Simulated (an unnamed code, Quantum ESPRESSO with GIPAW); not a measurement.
# Does the H···O distance set the 1H shift?

All values are calculated: GIPAW with PBEsol, plane-wave PAW files from pslibrary 1.0.0 recipes, without spin-orbit coupling (Quantum ESPRESSO with GIPAW, a patched development version). Reference lines, from the same functional and files: 1H: δ = (29.71 − σ) / 1.204, zero at TMS, fitted to 11 measured values, from Ca(BH4)2, Ca(OH)2, CsH2PO4, LiBH4, LiH, MgH2, NaH, NaOH and NH4H2PO4, with a scatter of 0.61 ppm r.m.s., with σ taken with the shape term of a sphere. Kinds of site that fitted badly were split off after the misses were seen, so the scatter is that of the points kept. Spans are on the shift scale, from tensors without the shape term.

Some cells are computed entries of the Materials Project and may be hypothetical forms.

The usual account: A short hydrogen bond lengthens O–H and draws density off the proton, which deshields it. The table holds 11 sites of 9 crystals, from the Crystallography Open Database or the Materials Project.

| crystal | space group | surroundings | H···O distance (Å) | 1H shift (ppm) |
| --- | --- | --- | --- | --- |
| Na2PHO4 | P2_1/c | bound to O, H bond to O at 1.43 Å | 1.426 | 12.07 |
| KHCO3 | P2_1/c | bound to O, H bond to O at 1.48 Å | 1.481 | 12.53 |
| AlO(OH) | P1 | bound to O, H bond to O at 1.53 Å | 1.527 | 10.19 |
| CaP2H6O9 | P-1 | bound to O, H bond to O at 1.56 Å | 1.557 | 9.91 |
| CaP2H6O9 | P-1 | bound to O, H bond to O at 1.57 Å | 1.572 | 9.46 |
| CH4O | P2_12_12_1 | bound to O, H bond to O at 1.63 Å | 1.629 | 6.51 |
| ScHO2 | Cmc2_1 | bound to O, H bond to O at 1.69 Å | 1.692 | 8.03 |
| CaP2H6O9 | P-1 | bound to O, H bond to O at 1.74 Å | 1.745 | 5.98 |
| Li2H2SO5 | P2_1 | bound to O, H bond to O at 1.87 Å | 1.871 | 4.83 |
| NaOH | Cm | bound to O, H bond to O at 2.23 Å | 2.234 | -1.05 |
| NaOH | P4/nmm | bound to O, H bond to O at 2.24 Å | 2.239 | -1.31 |

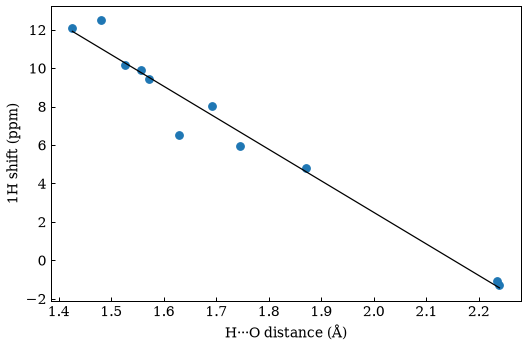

1H shift against the H···O distance, with the least-squares line.

Q: Fit a line, judge it, and use it on two more sites.

| crystal | space group | surroundings | H···O distance (Å) |
| --- | --- | --- | --- |
| AlO(OH) | Pmn2_1 | bound to O, H bond to O at 1.50 Å | 1.502 |
| Li2H2SO5 | P2_1 | bound to O, H bond to O at 1.84 Å | 1.845 |

Least squares gives y = 35.337 − 16.4 x, with r = -0.98 and a scatter of 0.83 ppm r.m.s. over a range of 13.8. The sign is the one that the account expects, and the rule is tight on these points. Farthest from the line is CH4O (bound to O, H bond to O at 1.63 Å), by -2.07.

| crystal | from the line | calculated | miss |
| --- | --- | --- | --- |
| AlO(OH), Pmn2_1, x = 1.502 | 10.67 | 10.64 | -0.03 |
| Li2H2SO5, P2_1, x = 1.845 | 5.04 | 4.55 | -0.49 |

Both lie within twice the scatter. The plain mean of the fitted values, 7.01, would have missed by -3.63 and +2.46, so the line did better. These are static structures at 0 K.

Wall times in the study that this comes from, which may hold more runs than are used here, on shared hosts:

| program | run | level | formula | atoms | k-mesh | cutoff | hardware | runs | wall time |
| --- | --- | --- | --- | --- | --- | --- | --- | --- | --- |
| unnamed code | SCF and fields at the nuclei | PBEsol | NaHO; AlHO2 | 6 to 8 | 6×5×3 to 5×5×5 | 420 eV | 4 threads of Arm Neoverse V2 | 2 | 1.3 to 1.8 s each |
| unnamed code | SCF and fields at the nuclei | PBEsol | KHCO3 | 24 | 5×3×2 | 420 eV | 8 threads of Arm Neoverse V1 | 1 | 3 s |
| unnamed code | SCF and fields at the nuclei | PBEsol | NaHO | 6 | 5×5×7 | 420 eV | 4 threads of AMD EPYC 7R43 (Zen 3) | 1 | 0.63 s |
| unnamed code | SCF and fields at the nuclei | PBEsol | Li2H2SO5 | 20 | 4×4×3 | 420 eV | 8 threads of Arm Neoverse N1 | 1 | 5.1 s |
| unnamed code | SCF and fields at the nuclei | PBEsol | ScHO2; H4CO | 8 to 24 | 4×4×2 to 6×6×5 | 420 eV | 4 threads of Intel Xeon 6975P-C (Granite Rapids) | 2 | 1.2 to 1.8 s each |

Each time is that of one step. Some steps read the files of earlier runs, which need not all be listed here.

[Hosts, paths, dates, database ids (printed as entryN), source tags and the programs' standing remarks are cut or masked in the printed files.]

[This study's Quantum ESPRESSO runs used a patched development version (8.0dev).]
